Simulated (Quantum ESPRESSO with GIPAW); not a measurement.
# 27Al and 7Li NMR of LiAlH4, calculated

Wanted: NMR shieldings for each site of LiAlH4.

Method: DFT, PBEsol, plane-wave PAW (pslibrary 1.0.0 recipes), scalar-relativistic, GIPAW; a patched development version of the program, in Quantum ESPRESSO with GIPAW 8.0dev (patched build).

## (1) The structure

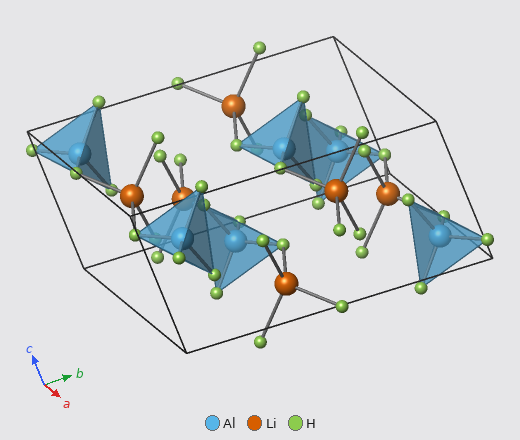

Start, viewed from a free direction; aluminium blue, lithium orange, hydrogen green. This picture shows the conventional cell, with its axes. Some periodic images of atoms are drawn too.

The cell is a computed entry of the Materials Project; it need not be the form that is stable at ambient conditions.

This structure had its atoms relaxed beforehand (DFT, PBEsol, plane-wave PAW (pslibrary 1.0.0 recipes), Quantum ESPRESSO with GIPAW), starting from the database entry, since shieldings follow bond lengths closely.

## (2) The SCF step

GIPAW is a response on top of the ground state, so the wavefunctions come first. Their errors pass straight into the induced current, hence the tight threshold. No empty states are asked for: the response is solved without them. The mesh has a spacing of 0.33 Å⁻¹ at most. The PAW files were made with ld1.x from the pslibrary 1.0.0 recipes, with GIPAW reconstruction switched on.

Contents of scf.in:

```
&control
  calculation = 'scf'
  prefix = 'x'
  outdir = './tmp/'
  pseudo_dir = './'
/
&system
  ibrav = 0
  nat = 12
  ntyp = 3
  ecutwfc = 55
  ecutrho = 330
  nbnd = 10
/
&electrons
  conv_thr = 1.0d-10
  mixing_beta = 0.7
  electron_maxstep = 100
/
ATOMIC_SPECIES
  Al 26.982 Al.pbesol-n-kjpaw_psl.1.0.0-gipaw.UPF
  Li 6.940 Li.pbesol-sl-kjpaw_psl.1.0.0-gipaw.UPF
  H 1.008 H.pbesol-kjpaw_psl.1.0.0-gipaw.UPF
CELL_PARAMETERS angstrom
  3.20027100 -5.21327000 0.00000000
  3.20027100 5.21327000 0.00000000
  -3.14197600 0.00000000 3.24745100
ATOMIC_POSITIONS crystal
  Al 0.12527275 0.87472725 0.75000000
  Al 0.87472725 0.12527275 0.25000000
  Li 0.62760456 0.37239544 0.75000000
  Li 0.37239544 0.62760456 0.25000000
  H 0.29545014 0.21108779 0.82291640
  H 0.70454986 0.78891221 0.17708360
  H 0.21108779 0.29545014 0.32291640
  H 0.78891221 0.70454986 0.67708360
  H 0.96504576 0.38237973 0.67907452
  H 0.03495424 0.61762027 0.32092548
  H 0.38237973 0.96504576 0.17907452
  H 0.61762027 0.03495424 0.82092548
K_POINTS automatic
  5 5 6 0 0 0
```

Run with:

```bash
$ mpirun -np 4 pw.x -nk 4 -in scf.in > scf.out
```

The log of the run:

```text
using ibrav=0 with symmetry is DISCOURAGED, use correct ibrav instead

     bravais-lattice index     =            0
     lattice parameter (alat)  =      11.5598  a.u.
     unit-cell volume          =     731.2505 (a.u.)^3
     number of atoms/cell      =           12
     number of atomic types    =            3
     number of electrons       =        20.00
     number of Kohn-Sham states=           10
     kinetic-energy cutoff     =      55.0000  Ry
     charge density cutoff     =     330.0000  Ry
     scf convergence threshold =      1.0E-10
     mixing beta               =       0.7000
     number of iterations used =            8  plain     mixing
     Exchange-correlation= SLA-PW-PSX-PSC
                           (   1   4  10   8   0   0   0)
[...]
Al                3.00    26.98200     Al( 1.00)
     Li                3.00     6.94000     Li( 1.00)
     H                 1.00     1.00800     H ( 1.00)

      4 Sym. Ops., with inversion, found ( 2 have fractional translation)
[...]
number of k points=    48
[...]
Dense  grid:    74005 G-vectors     FFT dimensions: (  72,  72,  50)

     Smooth grid:    40303 G-vectors     FFT dimensions: (  60,  60,  48)

     Initial potential from superposition of free atoms

     starting charge      19.9859, renormalised to      20.0000
     Starting wfcs are   26 randomized atomic wfcs

     Self-consistent Calculation

     iteration #  1     ecut=    55.00 Ry     beta= 0.70
     Davidson diagonalization with overlap
     ethr =  1.00E-02,  avg # of iterations =  2.0

     total energy              =    -116.13482832 Ry
     estimated scf accuracy    <       0.43190085 Ry

     iteration #  2     ecut=    55.00 Ry     beta= 0.70
     Davidson diagonalization with overlap
     ethr =  2.16E-03,  avg # of iterations =  2.0

     total energy              =    -116.17425506 Ry
     estimated scf accuracy    <       0.01098325 Ry

     iteration #  3     ecut=    55.00 Ry     beta= 0.70
     Davidson diagonalization with overlap
     ethr =  5.49E-05,  avg # of iterations =  7.4

     total energy              =    -116.19093542 Ry
     estimated scf accuracy    <       0.00124821 Ry

[...]
total energy              =    -116.19123894 Ry
[...]
iteration #  9     ecut=    55.00 Ry     beta= 0.70
     Davidson diagonalization with overlap
     ethr =  7.98E-12,  avg # of iterations =  8.8

     total energy              =    -116.19123894 Ry
     estimated scf accuracy    <          7.7E-09 Ry

     iteration # 10     ecut=    55.00 Ry     beta= 0.70
     Davidson diagonalization with overlap
     ethr =  7.98E-12,  avg # of iterations =  3.1

     End of self-consistent calculation
     [one-electron energies left out]

!    total energy              =    -116.19123894 Ry
     total all-electron energy =     -1008.547218 Ry
     estimated scf accuracy    <          7.3E-11 Ry

     The total energy is the sum of the following terms:
     one-electron contribution =     -13.68203423 Ry
     hartree contribution      =       9.39820241 Ry
     xc contribution           =     -17.61975903 Ry
     ewald contribution        =     -27.08448068 Ry
     one-center paw contrib.   =     -67.20316740 Ry

     convergence has been achieved in  10 iterations
[...]
JOB DONE.
```

It took 34 s on 4 MPI ranks of Arm Neoverse V1, shared host; peak memory 0.68 GiB.

It converged in 10 cycles to an estimated accuracy of 7e-11 Ry, on 48 irreducible k-points.

## (3) Shieldings

A uniform field breaks periodicity, so gipaw.x applies it as a wave of small q and takes the limit. It solves for the first-order states, builds the induced current and gets the field at each nucleus by Biot–Savart; the PAW spheres add what the smooth waves miss near the nuclei. pawproj makes the reconstruction use the PAW data sets' own projectors.

Contents of nmr.in:

```
&inputgipaw
  job = 'nmr'
  prefix = 'x'
  tmp_dir = './tmp/'
  restart_mode = 'from_scratch'
  verbosity = 'low'
  q_gipaw = 0.01
  spline_ps = .true.
  conv_threshold = 1.0d-11
  use_nmr_macroscopic_shape = .false.
  pawproj(1) = .true.
  pawproj(2) = .true.
  pawproj(3) = .true.
/
```

Run with:

```bash
$ mpirun -np 4 gipaw.x -in nmr.in > nmr.out
```

The log of the run:

```text
[banner, memory and clock lines left out]
[a note of our patched build left out]

     Parallelizing q-star over 1 images

     IMPORTANT: XC functional enforced from input :
     Exchange-correlation= PBESOL
                           (   1   4  10   8   0   0   0)
     Any further DFT definition will be discarded
     Please, verify this is what you really want

[...]
projs nearly linearly dependent: l=0  n1,n2= 1, 2  s=  0.99970544
[...]
alpha_pv=     88.1494 eV

     spline_ps is .false., expect some extrapolation errors

     q-space interpolation up to    66.00 Rydberg

     GIPAW job: nmr
     NMR macroscopic correction: no
[...]
Computing the magnetic susceptibility     isolve=0    ethr=  0.1000E-10
     Starting from scratch
     k-point #    1 of    48      pool #  1    cpu time:       1.1
[...]
End of magnetic susceptibility calculation

     f-sum rule (1st term):
           -17.6683          0.0000          0.0023
            -0.0000        -17.6626          0.0000
             0.0024          0.0000        -17.6659

     f-sum rule (2nd term):
             0.0211          0.0000         -0.0000
             0.0000          0.0143         -0.0000
            -0.0002         -0.0000          0.0179

     f-sum rule (should be   -17.6500):
           -17.6472          0.0000          0.0023
            -0.0000        -17.6483          0.0000
             0.0022          0.0000        -17.6480

[... susceptibilities left out ...]
     Contributions to the NMR chemical shifts: -------------------------------

     Macroscopic shape contribution in ppm:                    0.00
             0.0000          0.0000          0.0000
             0.0000          0.0000          0.0000
             0.0000          0.0000          0.0000

     Core contribution in ppm:

     Atom  1  Al  pos: (  0.137938  0.638711  0.398155)  core sigma:         765.91
     Atom  2  Al  pos: (  0.394753 -0.638711  0.132718)  core sigma:         765.91
     Atom  3  Li  pos: (  0.137938 -0.217498  0.398155)  core sigma:           0.00
     Atom  4  Li  pos: (  0.394753  0.217498  0.132718)  core sigma:           0.00
     Atom  5  H   pos: ( -0.157675 -0.071896  0.436865)  core sigma:           0.00
     Atom  6  H   pos: (  0.690365  0.071896  0.094009)  core sigma:           0.00
     Atom  7  H   pos: (  0.099141  0.071896  0.171428)  core sigma:           0.00
     Atom  8  H   pos: (  0.433550 -0.071896  0.359446)  core sigma:           0.00
     Atom  9  H   pos: (  0.356127 -0.496568  0.360503)  core sigma:           0.00
     Atom 10  H   pos: (  0.176564  0.496568  0.170371)  core sigma:           0.00
     Atom 11  H   pos: (  0.612942  0.496568  0.095066)  core sigma:           0.00
     Atom 12  H   pos: ( -0.080251 -0.496568  0.435808)  core sigma:           0.00

     Bare contribution in ppm:

     Atom  1  Al  pos: (  0.137938  0.638711  0.398155)  bare sigma:         -10.87
[...]
Atom  2  Al  pos: (  0.394753 -0.638711  0.132718)  bare sigma:         -10.87
[...]
Atom  3  Li  pos: (  0.137938 -0.217498  0.398155)  bare sigma:          18.06
[...]
Atom  4  Li  pos: (  0.394753  0.217498  0.132718)  bare sigma:          18.06
[...]
Atom  5  H   pos: ( -0.157675 -0.071896  0.436865)  bare sigma:          20.74
[...]
Atom  6  H   pos: (  0.690365  0.071896  0.094009)  bare sigma:          20.74
[...]
Atom  7  H   pos: (  0.099141  0.071896  0.171428)  bare sigma:          20.74
[...]
Atom  8  H   pos: (  0.433550 -0.071896  0.359446)  bare sigma:          20.74
[...]
Atom  9  H   pos: (  0.356127 -0.496568  0.360503)  bare sigma:          20.83
[...]
Atom 10  H   pos: (  0.176564  0.496568  0.170371)  bare sigma:          20.83
[...]
Atom 11  H   pos: (  0.612942  0.496568  0.095066)  bare sigma:          20.83
[...]
Atom 12  H   pos: ( -0.080251 -0.496568  0.435808)  bare sigma:          20.83
[...]
Diamagnetic contribution in ppm:

     Atom  1  Al  pos: (  0.137938  0.638711  0.398155)  dia sigma:           2.31
[...]
Atom  2  Al  pos: (  0.394753 -0.638711  0.132718)  dia sigma:           2.31
[...]
Atom  3  Li  pos: (  0.137938 -0.217498  0.398155)  dia sigma:          70.70
[...]
Atom  4  Li  pos: (  0.394753  0.217498  0.132718)  dia sigma:          70.70
[...]
Atom  5  H   pos: ( -0.157675 -0.071896  0.436865)  dia sigma:           0.98
[...]
Atom  6  H   pos: (  0.690365  0.071896  0.094009)  dia sigma:           0.98
[...]
Atom  7  H   pos: (  0.099141  0.071896  0.171428)  dia sigma:           0.98
[...]
Atom  8  H   pos: (  0.433550 -0.071896  0.359446)  dia sigma:           0.98
[...]
Atom  9  H   pos: (  0.356127 -0.496568  0.360503)  dia sigma:           0.98
[...]
Atom 10  H   pos: (  0.176564  0.496568  0.170371)  dia sigma:           0.98
[...]
Paramagnetic contribution in ppm:

     Atom  1  Al  pos: (  0.137938  0.638711  0.398155)  para sigma:        -271.41
[...]
Atom  2  Al  pos: (  0.394753 -0.638711  0.132718)  para sigma:        -271.41
[...]
Atom  3  Li  pos: (  0.137938 -0.217498  0.398155)  para sigma:          -1.20
[...]
Atom  4  Li  pos: (  0.394753  0.217498  0.132718)  para sigma:          -1.20
[...]
Atom  5  H   pos: ( -0.157675 -0.071896  0.436865)  para sigma:           0.00
[...]
Atom  6  H   pos: (  0.690365  0.071896  0.094009)  para sigma:           0.00
[...]
Atom  7  H   pos: (  0.099141  0.071896  0.171428)  para sigma:           0.00
[...]
Atom  8  H   pos: (  0.433550 -0.071896  0.359446)  para sigma:           0.00
[...]
Atom  9  H   pos: (  0.356127 -0.496568  0.360503)  para sigma:           0.00
[...]
Atom 10  H   pos: (  0.176564  0.496568  0.170371)  para sigma:           0.00
[...]
Atom 11  H   pos: (  0.612942  0.496568  0.095066)  para sigma:           0.00
[...]
Atom 12  H   pos: ( -0.080251 -0.496568  0.435808)  para sigma:           0.00
[...]
Paramagnetic US occ-occ contribution in ppm:

     Atom  1  Al  pos: (  0.137938  0.638711  0.398155)  para_oo sigma:          -0.03
[...]
Atom  2  Al  pos: (  0.394753 -0.638711  0.132718)  para_oo sigma:          -0.03
[...]
Atom  3  Li  pos: (  0.137938 -0.217498  0.398155)  para_oo sigma:           0.00
[...]
Atom  4  Li  pos: (  0.394753  0.217498  0.132718)  para_oo sigma:           0.00
[...]
Atom  5  H   pos: ( -0.157675 -0.071896  0.436865)  para_oo sigma:           0.00
[...]
Atom  6  H   pos: (  0.690365  0.071896  0.094009)  para_oo sigma:           0.00
[...]
Atom  7  H   pos: (  0.099141  0.071896  0.171428)  para_oo sigma:           0.00
[...]
Atom  8  H   pos: (  0.433550 -0.071896  0.359446)  para_oo sigma:           0.00
[...]
Atom  9  H   pos: (  0.356127 -0.496568  0.360503)  para_oo sigma:           0.00
[...]
Atom 10  H   pos: (  0.176564  0.496568  0.170371)  para_oo sigma:           0.00
[...]
Atom 11  H   pos: (  0.612942  0.496568  0.095066)  para_oo sigma:           0.00
[...]
Atom 12  H   pos: ( -0.080251 -0.496568  0.435808)  para_oo sigma:           0.00
[...]
Paramagnetic US L_R Q_R contribution in ppm:

     Atom  1  Al  pos: (  0.137938  0.638711  0.398155)  para_lq sigma:           6.96
[...]
Atom  2  Al  pos: (  0.394753 -0.638711  0.132718)  para_lq sigma:           6.96
[...]
Atom  3  Li  pos: (  0.137938 -0.217498  0.398155)  para_lq sigma:          -0.09
[...]
Atom  4  Li  pos: (  0.394753  0.217498  0.132718)  para_lq sigma:          -0.09
[...]
Atom  5  H   pos: ( -0.157675 -0.071896  0.436865)  para_lq sigma:           0.00
[...]
Atom  6  H   pos: (  0.690365  0.071896  0.094009)  para_lq sigma:           0.00
[...]
Atom  7  H   pos: (  0.099141  0.071896  0.171428)  para_lq sigma:           0.00
[...]
Atom  8  H   pos: (  0.433550 -0.071896  0.359446)  para_lq sigma:           0.00
[...]
Atom  9  H   pos: (  0.356127 -0.496568  0.360503)  para_lq sigma:           0.00
[...]
Atom 10  H   pos: (  0.176564  0.496568  0.170371)  para_lq sigma:           0.00
[...]
Atom 11  H   pos: (  0.612942  0.496568  0.095066)  para_lq sigma:           0.00
[...]
Atom 12  H   pos: ( -0.080251 -0.496568  0.435808)  para_lq sigma:           0.00
[...]
Total NMR chemical shifts in ppm: ---------------------------------------
     (adopting the Simpson convention for anisotropy and asymmetry)-----------

     Atom  1  Al  pos: (  0.137938  0.638711  0.398155)  Total sigma:         492.86
           485.1190          0.0000          4.5952
             0.0000        509.1770          0.0000
            -2.8173          0.0000        484.2900

     Al      1    anisotropy:     24.47    eta:    0.1202
[...]
Atom  2  Al  pos: (  0.394753 -0.638711  0.132718)  Total sigma:         492.86
[... its tensor is left out ...]
     Atom  3  Li  pos: (  0.137938 -0.217498  0.398155)  Total sigma:          87.47
            87.4017          0.0000          0.1243
            -0.0000         87.9708         -0.0000
            -0.0110         -0.0000         87.0502

     Li      3    anisotropy:      0.74    eta:    0.7437
[...]
Atom  4  Li  pos: (  0.394753  0.217498  0.132718)  Total sigma:          87.47
[... its tensor is left out ...]
     Atom  5  H   pos: ( -0.157675 -0.071896  0.436865)  Total sigma:          21.71
            21.3302          0.4550         -0.3751
             0.3121         21.6993         -0.2974
            -0.4120         -0.3631         22.1107

     H       5    anisotropy:      1.23    eta:    0.6025
[...]
Atom  6  H   pos: (  0.690365  0.071896  0.094009)  Total sigma:          21.71
[... its tensor is left out ...]
     Atom  7  H   pos: (  0.099141  0.071896  0.171428)  Total sigma:          21.71
[... its tensor is left out ...]
     Atom  8  H   pos: (  0.433550 -0.071896  0.359446)  Total sigma:          21.71
[... its tensor is left out ...]
     Atom  9  H   pos: (  0.356127 -0.496568  0.360503)  Total sigma:          21.81
            22.2849          0.4854          0.2907
             0.4048         21.6701          0.3144
             0.3272          0.4332         21.4792

     H       9    anisotropy:      1.31    eta:    0.4233
[...]
Atom 10  H   pos: (  0.176564  0.496568  0.170371)  Total sigma:          21.81
[... its tensor is left out ...]
     Atom 11  H   pos: (  0.612942  0.496568  0.095066)  Total sigma:          21.81
[... its tensor is left out ...]
     Atom 12  H   pos: ( -0.080251 -0.496568  0.435808)  Total sigma:          21.81
[... its tensor is left out ...]
```

It took 8.1 min on 4 MPI ranks; peak memory 0.43 GiB.

The f-sum rule is met to 0.0028 of 17.6 (0.02 %). Converged shieldings require that this miss be small, but a small miss does not prove them.

From the symmetric part of each tensor, with principal values σ11 ≤ σ22 ≤ σ33: σ_iso is their mean, the span is σ33 − σ11 and the skew 3(σ_iso − σ22)/span. (gipaw.x prints an anisotropy in another convention.)

```tsv
site	atom no.	atoms in cell	σ_iso (ppm)	span (ppm)	skew
Al	1	2	492.9	25.5	0.85
Li	3	2	87.47	0.93	0.21
H(1)	5	4	21.71	1.47	0.33
H(2)	9	4	21.81	1.50	0.51
```

The macroscopic shape term is switched off. For a spherical sample the valence susceptibility of this run would add about 3 ppm to every site, a rough estimate, since the susceptibility converges slowly and lacks part of the PAW terms. Differences within the crystal don't depend on it, but shieldings of different compounds can't be compared to better than a few ppm without it.

In this run the largest span is that of Al (site symmetry 2), with principal values 483.7, 485.7 and 509.2 ppm.

How the isotropic values are made up (ppm). The core part is that of the free atom's core; bare is the current of the smooth valence states; the last two are what the PAW spheres add to the diamagnetic and the paramagnetic current:

```tsv
site	core	bare	reconstruction, dia	reconstruction, para
Al	765.9	-10.9	2.3	-264.5
Li	0.0	18.1	70.7	-1.3
H(1)	0.0	20.7	1.0	0.0
H(2)	0.0	20.8	1.0	0.0
```

27Al and 7Li also have a quadrupolar coupling here. It is not given: on PAW files the efg job of this gipaw.x leaves out the augmentation charge of neighbouring atoms and can miss by tens of per cent.

## (4) From shieldings to shifts

Spectra are read against a reference compound, and shifts rise as shieldings fall. A slope other than one corrects for the functional's tendency to overstate or understate differences of shielding. For ¹H and ⁷Li, with little paramagnetic shielding, slope and scatter come mostly from geometry, vibration and the shape term.

Reference lines, from the same functional and files: 27Al bound to N, or without O or F neighbours: δ = (541.4 − σ) / 0.839, zero at aqueous Al3+, fitted to 4 measured values, from AlCl3, AlN, AlP and KAlH4, with a scatter of 2.1 ppm r.m.s., with σ taken with the shape term of a sphere (3.4 ppm here); 7Li: δ = (87.45 − σ), zero at aqueous Li+, fitted to 8 measured values, from Li2CO3, Li2O, Li2S, Li2Si2O5, LiBr, LiCl, LiF and LiPF6, with a scatter of 0.96 ppm r.m.s., with σ taken with the shape term of a sphere (3.4 ppm here); 1H: δ = (29.71 − σ) / 1.204, zero at TMS, fitted to 11 measured values, from Ca(BH4)2, Ca(OH)2, CsH2PO4, LiBH4, LiH, MgH2, NaH, NaOH and NH4H2PO4, with a scatter of 0.61 ppm r.m.s., with σ taken with the shape term of a sphere (3.4 ppm here). Kinds of site that fitted badly were split off after the misses were seen, so the scatter is that of the points kept.

Covalently bonded atoms count as neighbours within 1.18 times the sum of their radii. Otherwise a cation's neighbours lie within 1.2 times its shortest bond (1.3 for large cations, each anion's radius taken off where they differ), and an anion's are the cations that count it.

```tsv
site	atom no.	atoms in cell	surroundings	bonds (Å)	δ_iso (ppm)
Al	1	2	AlH4	1.658	53.7
Li	3	2	LiH8	2.03 to 2.26	-3.47
H(1)	5	4	bound to Al	1.657	3.78
H(2)	9	4	bound to Al	1.659	3.70
```

The 2 H sites spread over 0.10 ppm in shielding, from H(1) (least shielded) to H(2).

Simulated spectrum, 1H MAS at 30 kHz, 18.8 T (800.5 MHz), lines broadened by 0.5 ppm; rigid lattice, with dipolar and J couplings left out: a single narrow line at 3.74 ppm.

At this broadening the 2 sites give 1 resolved isotropic line.

## (5) Summary of results

```json
{
 "27Al shift": "53.7 ppm",
 "7Li shift": "-3.47 ppm",
 "1H shift": "3.78, 3.70 ppm"
}
```

What this shows: 27Al has one site (AlH4), with isotropic shift 53.7 ppm. 7Li has one site (LiH8), with isotropic shift -3.47 ppm. No sound run at another cutoff or mesh is at hand, so convergence rests on the f-sum rule and on experience with these files. Hydrogen's values are less sure: spans of ¹H carry errors of some ppm on PAW files, the bulk susceptibility matters on its narrow scale, and it is treated as a fixed classical nucleus at 0 K. This build of gipaw.x prints that it is not audited and that its numbers are no references by themselves. It also reports spline_ps as false although the input sets it; why was not traced.

[Banner, clock, file and message-heading lines were taken out of the pw.x and gipaw.x logs.]

[Logs are printed without paths, hosts, clocks, repeated set-up lines and the standing remarks that a program may print on its own settings, such as how far it seeks lower states.]

[Hosts, paths, dates, database ids (printed as entryN), source tags and the programs' standing remarks are cut or masked in the printed files.]

[Where no reference line passes its bar on scatter, no shift is given, so a measured shift of this compound may stand uncompared.]
